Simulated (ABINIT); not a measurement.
Related calculations, starting from Be3N2 (R3m).

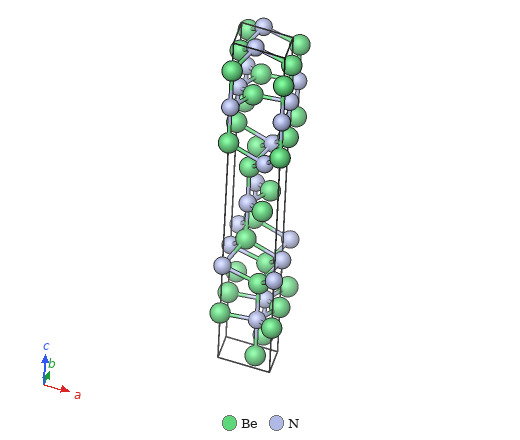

The structure (beryllium green, nitrogen light blue). Bonds to atoms that aren't drawn are left out. 1×2×1 conventional cells are drawn. Some periodic images of atoms are drawn too.

```
Be N
1.0
     1.41981    0.81972    4.86622
    -1.41981    0.81972    4.86622
     0.00000   -1.63945    4.86622
Be N
3 2
Direct
  0.85900 0.85900 0.85900
  0.31769 0.31769 0.31769
  0.08881 0.08881 0.08881
  0.20416 0.20416 0.20416
  0.70843 0.70843 0.70843
```

The cell and positions are those that the Materials Project relaxed with its own functionals (PBE, PBE+U or r2SCAN), kept fixed.

One G0W0 run on PBEsol (4×4×4 mesh, 83 bands, screening to 130.6 eV, Godby-Needs plasmon pole) corrected all points of the mesh. The rows give the highest filled level at some of them and its correction, each set counted from its own valence top. Program: ABINIT 10.8.3.

```tsv
k point	PBEsol level (eV)	correction (eV)
(0.500, 0.000, 0.000)	-2.092	-0.273
(-0.250, 0.500, 0.250)	-1.587	-0.136
(0.500, 0.250, 0.250)	-1.194	-0.153
(0.250, 0.250, 0.250)	-0.1523	-0.028
```

**Question.** Fit the values against the PBEsol level by a straight line and predict the withheld point, (0.500, 0.500, 0.250) (PBEsol level = -0.7614). How good is the prediction?

Least squares: the means are x = -1.256 and y = -0.147 eV; Σ(x − x̄)(y − ȳ) = 0.2325 and Σ(x − x̄)² = 2.032, so the slope is 0.1144.

correction: -0.004 +0.1144 x eV, with an r.m.s. residual of 0.030 eV. It predicts -0.091 eV; the run gave -0.073 eV, a miss of +0.018 eV, 7 % of the range of the series. The prediction is good.

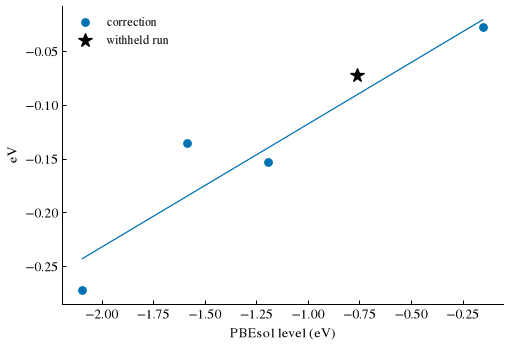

The fit and the withheld run.

A rigid shift has slope zero. Here the highest filled band is stretched by 11.4 %, and over these points the correction spans 0.24 eV.

Limits: not at the basis limit.

Wall times in the study that this comes from, which may hold more runs than are used here (ABINIT, PBEsol, Be3N2, 5 atoms, cutoff 38 Ha), all on 4 MPI ranks of Arm Neoverse V2, shared host:

| run | k-mesh | bands | screening cutoff | frequencies | wall time |
| --- | --- | --- | --- | --- | --- |
| SCF | 8×8×8 | – | – | – | 47 s |
| states at fixed density | 4×4×4 | 91 | – | – | 57 s |
| screening | 4×4×4 | 83 | 4.8 Ha | plasmon pole | 54 s |
| G0W0 self-energy | 4×4×4 | 83 | 4.8 Ha | plasmon pole | 1.8 min |

Each time is that of one step. Some steps read the files of earlier runs, which need not all be listed here.

[Paths, hosts, dates, memory and timing lines, banners, echoed tables and standing remarks are left out of the program output.]

[Logs are printed without paths, hosts, clocks, repeated set-up lines and the standing remarks that a program may print on its own settings, such as how far it seeks lower states.]

[Runs of the session that timed out or met a known fault of the program may be left out.]

[Hosts, paths, dates, database ids (printed as entryN), source tags and the programs' standing remarks are cut or masked in the printed files.]

[G0W0 gaps are taken among the corrected bands and points alone; a level outside them can change the order at an edge.]

[Where the unnamed code stands beside ABINIT at settings called matched, ABINIT's density can come from a denser mesh and the files from another edition; pairs whose starting gaps differed by over 0.03 eV were left out, so agreement reads better than it is.]
